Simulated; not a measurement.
## Geometry relaxation, with input and output: Ta₅As₄ (part 1 of 2)

- system: Ta₅As₄ (9 atoms in the cell)
- method: DFT PBE, scalar-relativistic, plane waves, PAW, no spin polarisation

The structure derives from an entry of the Crystallography Open Database. It belongs to a series of runs on one base structure; here: relaxed kmesh: [12, 12, 12] Gamma-centred. Figures and captions count atoms from 1; the log counts them from 0 in places.

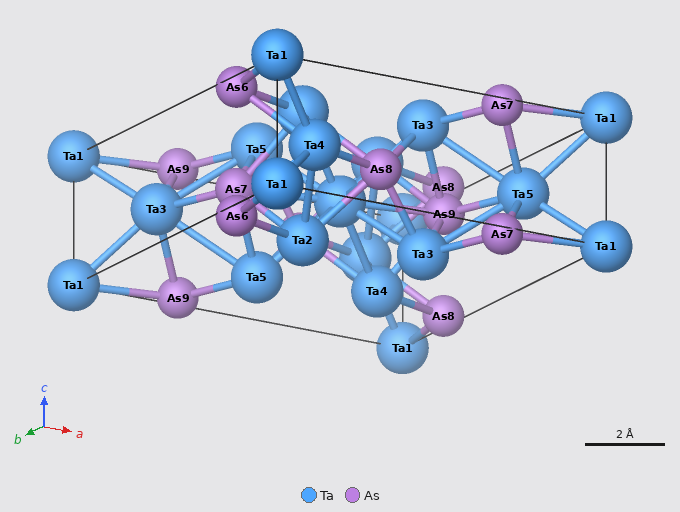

Figure 1. The starting structure (ball-and-stick view of the cell 2 times as large as that of the calculation, set on its symmetry axes, seen at an oblique angle; atoms are numbered from 1 in the order of the input). An atom can appear more than once, as a periodic image.

Summary

```json
{"quantity": "outcome", "value": "converged"}
{"quantity": "space group (tolerance 0.01 Å)", "value": "I4/m (87)"}
{"quantity": "electrons treated", "value": "125"}
{"quantity": "free energy", "value": "−69090.5101 eV"}
{"quantity": "Fermi energy", "value": "15.602 eV"}
{"quantity": "gap on the k-point mesh", "value": "none (metallic)"}
{"quantity": "pressure", "value": "−0.01 GPa"}
{"quantity": "final volume", "value": "168.55 Å³"}
{"quantity": "largest force (length of the vector) at the end", "value": "0.007 eV/Å"}
{"quantity": "final cell", "value": "a = 7.204 Å, b = 7.204 Å, c = 7.204 Å, α = 93.28°, β = 93.28°, γ = 152.33°"}
{"quantity": "hardware", "value": "2 threads of Intel Xeon @ 2.50GHz (Skylake/Cascade Lake), 189 GiB of memory available, shared host"}
{"quantity": "wall time", "value": "17 min (CPU time 33 min)"}
{"quantity": "peak memory", "value": "2 GiB"}
```

Spin–orbit coupling is left out, which matters for Ta.

Input file
```yaml
crystal:
  lattice:
    - [-4.89875, 4.89875, 1.7148]
    - [4.89875, -4.89875, 1.7148]
    - [4.89875, 4.89875, -1.7148]
  atoms:
    - { symbol: Ta, position: [0.0, 0.0, 0.0] }
    - { symbol: Ta, position: [0.6318, 0.305, 0.9368] }
    - { symbol: Ta, position: [0.695, 0.6318, 0.3268] }
    - { symbol: Ta, position: [0.3682, 0.695, 0.0632] }
    - { symbol: Ta, position: [0.305, 0.3682, 0.6732] }
    - { symbol: As, position: [0.716, 0.0518, 0.7678] }
    - { symbol: As, position: [0.9482, 0.716, 0.6642] }
    - { symbol: As, position: [0.284, 0.9482, 0.2322] }
    - { symbol: As, position: [0.0518, 0.284, 0.3358] }
basis:
  ecutwfc: 420
kpoints:
  mp_grid: { grid: [12, 12, 12] }
hamiltonian:
  xc: pbe
scf:
  occupations: { method: gaussian, width: 0.1 }
output:
  forces: true
  stress: true
  eigenvalues: true
  write_density: true
  write_potential: true
  elf: true
  volumetric_format: npy
relax:
  adjacent_minimum: "off"
  f_tol: 0.01
  max_steps: 60
  cell: { stress_tol: 0.05 }
```

Launched with:
```bash
dft run input.yaml --threads 2 --pin off --max-ram 5120MiB --backend cpu --events-out ev --progress --plain --runs-dir out
```

Log
```
basis.fft_grid_basis auto: the FFT boxes are laid along the combinations [[1, 1, 0], [0, 1, 0], [0, 0, 1]] of the cell's own vectors, 3.430, 7.137 and 7.137 Å long. The dense box has 24×48×48 points. Along the cell's own vectors, as sized, it would have 48×48×48, 2.00 times as many. Of the 8 symmetry operations that the crystal satisfies within crystal.symmetry.tolerance (time reversal apart; of a slab, those that keep its plane) the dense box along the cell's own vectors carries 8, and the one as laid loses 6 of those. basis.fft_grid_basis: typed keeps the cell's own vectors: state it where this run's energies or levels are differenced outside the engine with another run's, or held beside a run that keeps those vectors. Those combinations have planes normal to reciprocal vector 3, as the cell's own vectors have. Each planar average written beside output.write_density, output.write_potential has a row for each plane of the box: 48. The volumetric files lie along those combinations, not along the cell's own vectors: a cube or XSF file states them, and fields.json those of NumPy files.
Engine: dft, x86_64-unknown-linux-gnu
Pseudopotentials: kind: paw
Pseudopotential: Ta, paw, valence charge 13, recommended cutoff 420 eV (normal), Ta.paw
Pseudopotential: As, paw, valence charge 15, recommended cutoff 420 eV (normal), As.paw
Functional definition: PBE
  parameter kappa = 0.804
  parameter beta = 0.06672455060314922
  exchange = pbe_x(kappa = kappa, mu = beta*pi^2/3)
  correlation = pbe_c(beta = beta)
Crystal: 9 atoms, lattice volume = 164.605 Å³
Basis set: ecut = 420 eV, 3217 PW (Γ), FFT grids on a1+a2, a2, a3, exchange–correlation on 48×96×96 points (8 copies of the dense FFT grid, shifted against one another)
Bands: 75, of which v1, the nominal top of the filled ones, is band 63 counted from 1 (62 counted from 0)
Symmetry: 8 space group operations
Space group: I4/m (ITA 87), of the structure as read, at distance tolerance 5.5e-5 Å
k-points: 242 of 1728
Non-local potential: Ta, projectors of the file, l = 0: 3, l = 1: 2, l = 2: 2, l = 3: 1
Non-local potential: As, projectors of the file, l = 0: 2, l = 1: 2, l = 2: 3, l = 3: 1
PAW form: soft (Blöchl's): semilocal exchange-correlation on the pseudo side does not see the compensation charge
PAW one-centre angular grid: Ta, 590 points (default); XC on 64 Gauss nodes
PAW one-centre angular grid: As, 590 points (default); XC on 64 Gauss nodes
Initial density: superposition of atomic densities (neutral atoms: chi_scale 0, normalization atom), corrected by the library's trained network
Initial wavefunctions: pseudopotential atomic-orbital guess
Functional: x = pbe(κ = 0.804, μ = 0.2195149727645171), c = pbe(β = 0.06672455060314922)
SCF iter   1: F=—  HF=-69090.449979 eV  |F-HF|=—  |Δ(HF+E_count)|=         —  Δρ=2.60e-3  dr2=6.09e-3  ethr=1.77e-3  ⟨swp⟩=5.9  Hψ=66549  notcnv=0  defer=2
preconditioner: auto → LDOS  [metal: Δε(μ)=0.006 eV  Ē_g=6.925 eV  σ=0.100 eV  W_gap=0.04  n_scr=48 (ndim 8)  ℏωp=19.4 eV  f_vac=0.026  D(μ)=2.87/eV (n_scr^D=8)  β→1.0]
SCF iter   2: F=—  HF=-69090.452712 eV  |F-HF|=—  |Δ(HF+E_count)|=   2.73e-3  Δρ=7.20e-4  dr2=2.73e-3  ethr=4.87e-6  ⟨swp⟩=2.0  Hψ=36212  notcnv=0  defer=2
SCF iter   3: F=—  HF=-69090.452323 eV  |F-HF|=—  |Δ(HF+E_count)|=   3.90e-4  Δρ=3.45e-4  dr2=8.71e-4  ethr=2.19e-6  ⟨swp⟩=3.0  Hψ=32299  notcnv=0  defer=2
SCF iter   4: F=—  HF=-69090.452210 eV  |F-HF|=—  |Δ(HF+E_count)|=   1.12e-4  Δρ=1.32e-4  dr2=7.03e-5  ethr=6.97e-7  ⟨swp⟩=2.0  Hψ=20532  notcnv=0  defer=2
SCF iter   5: F=—  HF=-69090.452259 eV  |F-HF|=—  |Δ(HF+E_count)|=   4.90e-5  Δρ=2.92e-5  dr2=4.55e-6  ethr=5.62e-8  ⟨swp⟩=3.0  Hψ=30616  notcnv=0  defer=2
SCF iter   6: F=-69090.452258 eV  HF=-69090.452258 eV  |F-HF|=5.59e-8  |Δ(HF+E_count)|=   6.20e-7  Δρ=5.33e-6  dr2=8.06e-8  ethr=8.00e-11  ⟨swp⟩=13.8  Hψ=141448  notcnv=0
SCF 1 converged in 6 iterations: F = -69090.452258 eV  dr2 = 8.06e-8
  greatest PAW one-centre occupation: 0.999 electrons in one spin orbital (limit 2), on the Ta atom at site 0 (counted from 0), in its partial waves of l = 0
relax step   1: F+E_penalty+E_count = -69090.45225843 eV  Δ(F+E_penalty+E_count) = +0.000e0 eV  max|allowed force component| = 2.536e-1 eV/Å  Δτ_max = 0.0000 Å  P = +4.270 GPa  Ω = 164.605 Å³  (6 SCF iters, dr2 threshold 1.00e-7 eV, accepted)
Crystal: 9 atoms, lattice volume = 177.021 Å³
Basis set: ecut = 420 eV, 3489 PW (Γ), FFT grids on a1+a2, a2, a3, exchange–correlation on 48×96×96 points (8 copies of the dense FFT grid, shifted against one another)
Initial density: handed on by an earlier stage of this run
Initial wavefunctions: those handed on with the density
iter 1 solved again at ethr=6.64e-4 eV; its pass at ethr=3.10e-3 eV (dr2=8.29e-1 eV) is discarded
SCF iter   1: F=—  HF=-69090.468494 eV  |F-HF|=—  |Δ(HF+E_count)|=         —  Δρ=9.23e-3  dr2=8.27e-1  ethr=6.64e-4  ⟨swp⟩=1.0  Hψ=96898  notcnv=0
preconditioner: auto → LDOS  [metal: Δε(μ)=0.006 eV  Ē_g=6.649 eV  σ=0.100 eV  W_gap=0.03  n_scr=48 (ndim 8)  ℏωp=18.7 eV  f_vac=0.038  D(μ)=3.02/eV (n_scr^D=8)  β→1.0]
SCF iter   2: F=—  HF=-69090.560786 eV  |F-HF|=—  |Δ(HF+E_count)|=   9.23e-2  Δρ=1.15e-2  dr2=1.37e0  ethr=6.62e-4  ⟨swp⟩=4.9  Hψ=43956  notcnv=0  defer=87
SCF iter   3: F=—  HF=-69090.340599 eV  |F-HF|=—  |Δ(HF+E_count)|=   2.20e-1  Δρ=2.60e-3  dr2=6.05e-2  ethr=6.62e-4  ⟨swp⟩=2.1  Hψ=25901  notcnv=0  defer=1282
SCF iter   4: F=—  HF=-69090.330023 eV  |F-HF|=—  |Δ(HF+E_count)|=   1.06e-2  Δρ=2.81e-4  dr2=3.47e-4  ethr=4.84e-5  ⟨swp⟩=2.0  Hψ=21794  notcnv=0  defer=1285
SCF iter   5: F=—  HF=-69090.329987 eV  |F-HF|=—  |Δ(HF+E_count)|=   3.59e-5  Δρ=7.94e-5  dr2=1.27e-5  ethr=2.77e-7  ⟨swp⟩=2.1  Hψ=32247  notcnv=0  defer=1311
SCF iter   6: F=-69090.329989 eV  HF=-69090.329989 eV  |F-HF|=1.74e-7  |Δ(HF+E_count)|=   2.21e-6  Δρ=2.04e-5  dr2=7.64e-7  ethr=7.20e-10  ⟨swp⟩=17.9  Hψ=188049  notcnv=0
SCF 2 converged in 6 iterations: F = -69090.329989 eV  dr2 = 7.64e-7
  greatest PAW one-centre occupation: 0.999 electrons in one spin orbital (limit 2), on the As atom at site 8 (counted from 0), in its partial waves of l = 2
relax step   2: F+E_penalty+E_count = -69090.32998901 eV  Δ(F+E_penalty+E_count) = +1.223e-1 eV  max|allowed force component| = 1.947e-1 eV/Å  Δτ_max = 0.0379 Å  P = -6.357 GPa  Ω = 177.021 Å³  energy of the carried Pulay correction = -3.424e-3 eV  (6 SCF iters, dr2 threshold 9.00e-7 eV, rejected (line search))
Crystal: 9 atoms, lattice volume = 168.972 Å³
Basis set: ecut = 420 eV, 3321 PW (Γ), FFT grids on a1+a2, a2, a3, exchange–correlation on 48×96×96 points (8 copies of the dense FFT grid, shifted against one another)
iter 1 solved again at ethr=3.23e-4 eV; its pass at ethr=3.10e-3 eV (dr2=4.03e-1 eV) is discarded
SCF iter   1: F=—  HF=-69090.575364 eV  |F-HF|=—  |Δ(HF+E_count)|=         —  Δρ=6.77e-3  dr2=4.03e-1  ethr=3.23e-4  ⟨swp⟩=1.0  Hψ=98127  notcnv=0
preconditioner: auto → LDOS  [metal: Δε(μ)=0.009 eV  Ē_g=6.740 eV  σ=0.100 eV  W_gap=0.05  n_scr=48 (ndim 8)  ℏωp=19.2 eV  f_vac=0.024  D(μ)=2.96/eV (n_scr^D=8)  β→1.0]
SCF iter   2: F=—  HF=-69090.602796 eV  |F-HF|=—  |Δ(HF+E_count)|=   2.74e-2  Δρ=7.43e-3  dr2=5.64e-1  ethr=3.23e-4  ⟨swp⟩=4.2  Hψ=42910  notcnv=0  defer=26
SCF iter   3: F=—  HF=-69090.510418 eV  |F-HF|=—  |Δ(HF+E_count)|=   9.24e-2  Δρ=1.36e-3  dr2=1.39e-2  ethr=3.23e-4  ⟨swp⟩=2.0  Hψ=25853  notcnv=0  defer=1107
SCF iter   4: F=—  HF=-69090.508133 eV  |F-HF|=—  |Δ(HF+E_count)|=   2.29e-3  Δρ=2.20e-4  dr2=1.47e-4  ethr=1.11e-5  ⟨swp⟩=2.0  Hψ=22224  notcnv=0  defer=1107
SCF iter   5: F=—  HF=-69090.508135 eV  |F-HF|=—  |Δ(HF+E_count)|=   1.53e-6  Δρ=6.06e-5  dr2=1.08e-5  ethr=1.17e-7  ⟨swp⟩=2.0  Hψ=25331  notcnv=0  defer=1107
SCF iter   6: F=—  HF=-69090.508186 eV  |F-HF|=—  |Δ(HF+E_count)|=   5.10e-5  Δρ=1.19e-5  dr2=1.94e-7  ethr=8.67e-9  ⟨swp⟩=2.5  Hψ=28152  notcnv=0  defer=1158
SCF iter   7: F=—  HF=-69090.508186 eV  |F-HF|=—  |Δ(HF+E_count)|=   1.27e-7  Δρ=3.25e-6  dr2=2.39e-8  ethr=1.56e-10  ⟨swp⟩=2.0  Hψ=25410  notcnv=0  defer=1161
SCF iter   8: F=—  HF=-69090.508186 eV  |F-HF|=—  |Δ(HF+E_count)|=   3.81e-9  Δρ=7.06e-7  dr2=1.02e-9  ethr=1.91e-11  ⟨swp⟩=2.0  Hψ=24670  notcnv=0  defer=1161
SCF iter   9: F=-69090.508186 eV  HF=-69090.508186 eV  |F-HF|=1.46e-11  |Δ(HF+E_count)|=  3.49e-10  Δρ=1.45e-7  dr2=3.41e-11  ethr=1.00e-12  ⟨swp⟩=13.3  Hψ=110401  notcnv=0
SCF 3 converged in 9 iterations: F = -69090.508186 eV  dr2 = 3.41e-11
relax step   3: F+E_penalty+E_count = -69090.50818586 eV  Δ(F+E_penalty+E_count) = -5.593e-2 eV  max|allowed force component| = 1.505e-2 eV/Å  Δτ_max = 0.0076 Å  P = -0.306 GPa  Ω = 168.972 Å³  energy of the carried Pulay correction = -1.233e-3 eV  (9 SCF iters, accepted)
Crystal: 9 atoms, lattice volume = 168.547 Å³
Basis set: ecut = 420 eV, 3289 PW (Γ), FFT grids on a1+a2, a2, a3, exchange–correlation on 48×96×96 points (8 copies of the dense FFT grid, shifted against one another)
iter 1 solved again at ethr=1.45e-6 eV; its pass at ethr=3.10e-3 eV (dr2=1.81e-3 eV) is discarded
SCF iter   1: F=—  HF=-69090.509135 eV  |F-HF|=—  |Δ(HF+E_count)|=         —  Δρ=4.95e-4  dr2=1.84e-3  ethr=1.45e-6  ⟨swp⟩=2.2  Hψ=68176  notcnv=0
preconditioner: auto → LDOS  [metal: Δε(μ)=0.004 eV  Ē_g=6.791 eV  σ=0.100 eV  W_gap=0.02  n_scr=48 (ndim 8)  ℏωp=19.2 eV  f_vac=0.026  D(μ)=2.91/eV (n_scr^D=8)  β→1.0]
SCF iter   2: F=—  HF=-69090.509305 eV  |F-HF|=—  |Δ(HF+E_count)|=   1.69e-4  Δρ=5.37e-4  dr2=2.74e-3  ethr=1.45e-6  ⟨swp⟩=3.1  Hψ=37405  notcnv=0
SCF iter   3: F=—  HF=-69090.508827 eV  |F-HF|=—  |Δ(HF+E_count)|=   4.77e-4  Δρ=1.05e-4  dr2=7.73e-5  ethr=1.45e-6  ⟨swp⟩=2.0  Hψ=22639  notcnv=0
SCF iter   4: F=—  HF=-69090.508854 eV  |F-HF|=—  |Δ(HF+E_count)|=   2.70e-5  Δρ=1.88e-5  dr2=1.68e-6  ethr=6.18e-8  ⟨swp⟩=2.0  Hψ=23144  notcnv=0
SCF iter   5: F=-69090.508854 eV  HF=-69090.508854 eV  |F-HF|=1.33e-8  |Δ(HF+E_count)|=   1.07e-7  Δρ=5.11e-6  dr2=4.51e-8  ethr=2.69e-10  ⟨swp⟩=12.1  Hψ=140355  notcnv=0
SCF 4 converged in 5 iterations: F = -69090.508854 eV  dr2 = 4.51e-8
  Residual-converged pass: ⟨swp⟩=1.0  Hψ=19119  notcnv=0  max |occ|·‖R‖ = 7.1e-9 eV (tolerance 1.0e-8 eV)  dr2=4.51e-8  dr2_onsite=1.20e-9  max |Δocc| = 5.3e-11
relax step   4: F+E_penalty+E_count = -69090.50885418 eV  Δ(F+E_penalty+E_count) = -6.683e-4 eV  max|allowed force component| = 6.259e-3 eV/Å  Δτ_max = 0.0036 Å  P = -0.019 GPa  Ω = 168.547 Å³  energy of the carried Pulay correction = -1.114e-3 eV  (5 SCF iters, dr2 threshold 3.37e-7 eV, accepted)
Basis set: ecut = 420 eV, 3289 PW (Γ), FFT grids on a1+a2, a2, a3, exchange–correlation on 48×100×100 points (8 copies of the dense FFT grid, shifted against one another)
Initial wavefunctions: pseudopotential atomic-orbital guess (no wavefunctions were taken with the density)
iter 1 solved again at ethr=1.89e-8 eV; its pass at ethr=3.10e-3 eV (dr2=2.36e-5 eV) is discarded
SCF iter   1: F=—  HF=-69090.509673 eV  |F-HF|=—  |Δ(HF+E_count)|=         —  Δρ=1.83e-4  dr2=1.49e-6  ethr=1.89e-8  ⟨swp⟩=4.0  Hψ=124767  notcnv=0
preconditioner: auto → LDOS  [metal: Δε(μ)=0.004 eV  Ē_g=6.794 eV  σ=0.100 eV  W_gap=0.02  n_scr=48 (ndim 8)  ℏωp=19.2 eV  f_vac=0.027  D(μ)=2.91/eV (n_scr^D=8)  β→1.0]
SCF iter   2: F=—  HF=-69090.510065 eV  |F-HF|=—  |Δ(HF+E_count)|=   3.92e-4  Δρ=5.88e-6  dr2=1.70e-7  ethr=1.19e-9  ⟨swp⟩=2.0  Hψ=32056  notcnv=0
SCF iter   3: F=—  HF=-69090.510065 eV  |F-HF|=—  |Δ(HF+E_count)|=   1.58e-7  Δρ=5.28e-6  dr2=1.58e-7  ethr=1.36e-10  ⟨swp⟩=2.0  Hψ=32110  notcnv=0
SCF iter   4: F=—  HF=-69090.510065 eV  |F-HF|=—  |Δ(HF+E_count)|=   5.09e-8  Δρ=1.47e-6  dr2=9.86e-9  ethr=1.27e-10  ⟨swp⟩=2.2  Hψ=23788  notcnv=0
SCF iter   5: F=—  HF=-69090.510065 eV  |F-HF|=—  |Δ(HF+E_count)|=   5.14e-9  Δρ=3.93e-7  dr2=9.60e-10  ethr=7.89e-12  ⟨swp⟩=2.1  Hψ=31867  notcnv=0
SCF iter   6: F=-69090.510065 eV  HF=-69090.510065 eV  |F-HF|=1.46e-11  |Δ(HF+E_count)|=    0.00e0  Δρ=7.05e-8  dr2=1.21e-11  ethr=1.00e-12  ⟨swp⟩=5.3  Hψ=97082  notcnv=0
SCF 5 converged in 6 iterations: F = -69090.510065 eV  dr2 = 1.21e-11
relax step   5: F+E_penalty+E_count = -69090.51006457 eV  Δ(F+E_penalty+E_count) = -1.210e-3 eV  max|allowed force component| = 6.136e-3 eV/Å  Δτ_max = 0.0000 Å  P = -0.012 GPa  Ω = 168.547 Å³  stress off target by 1.64e-2 GPa  SCF on the basis re-selected at this cell (its energy is not comparable with the rows above)  (6 SCF iters)
```

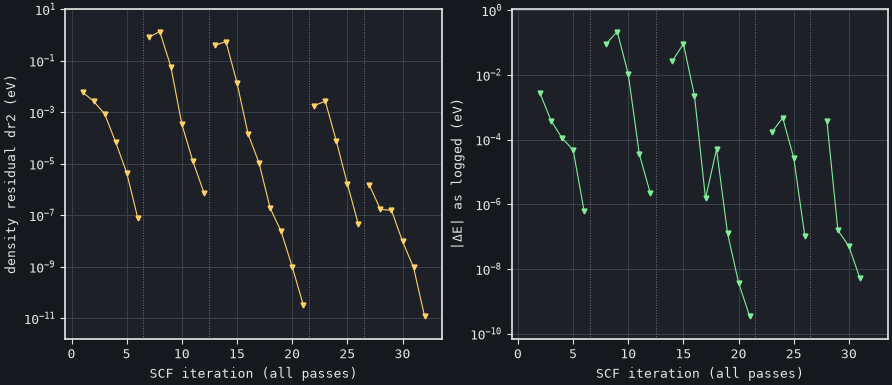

Figure 2. Convergence of the self-consistent field: density residual dr2 and size of the energy change against the SCF iteration. The dotted lines part the SCF passes of the relaxation: geometry steps, rejected trials and re-solves on a re-selected basis. The 5 passes take 5 to 9 iterations each, 32 in all.

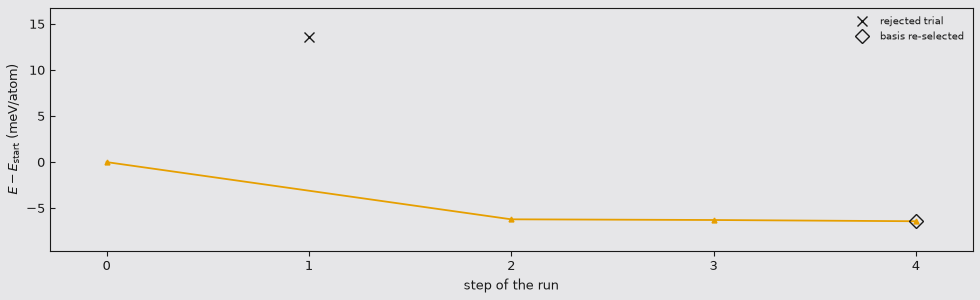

Figure 3. Progress of the relaxation, step by step (the first geometry is step 0 here and step 1 in the log).

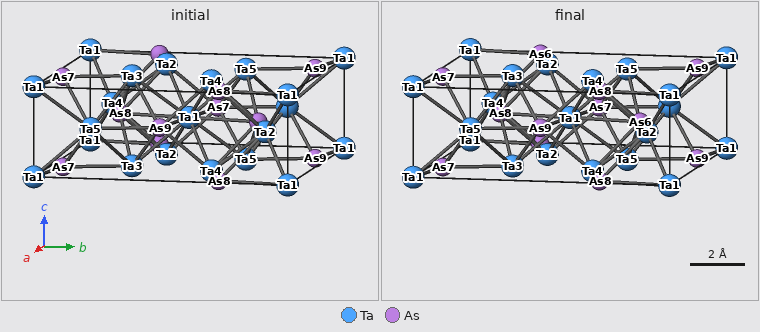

Figure 4. Before (left) and after (right) the relaxation, at one scale (ball-and-stick view of the cell 2 times as large as that of the calculation, set on its symmetry axes, seen slightly off an axis). The energy falls by 6.3 meV per atom in 3 geometry steps. The largest force component goes from 0.25 to 0.0061 eV/Å. Pressure: 4.27 GPa at the start and −0.01 GPa at the end. The line search rejected the trial step at point 1 (counted from 0) and went back. The largest moves relative to the cell, 0.007 Å, are those of 8 atoms (Ta2, Ta3, Ta4, Ta5 and others). Largest moves by element: Ta 0.007 Å, As 0.007 Å. The drawn cell changes as follows: a = b 9.797 → 9.892 Å (+1.0 %), c 3.430 → 3.445 Å (+0.4 %); the volume changes by +2.4 %. Among the contacts that change: Ta1–As6 2.828 → 2.863 Å, Ta2–Ta4 3.077 → 3.110 Å, Ta2–As6 2.614 → 2.642 Å, Ta2–As7 2.634 → 2.659 Å. The space group stays I4/m (No. 87). A last SCF at the same geometry on a re-selected plane-wave basis shifts the energy by −0.1 meV per atom. (Atoms are counted from 1 in the order of the input.)
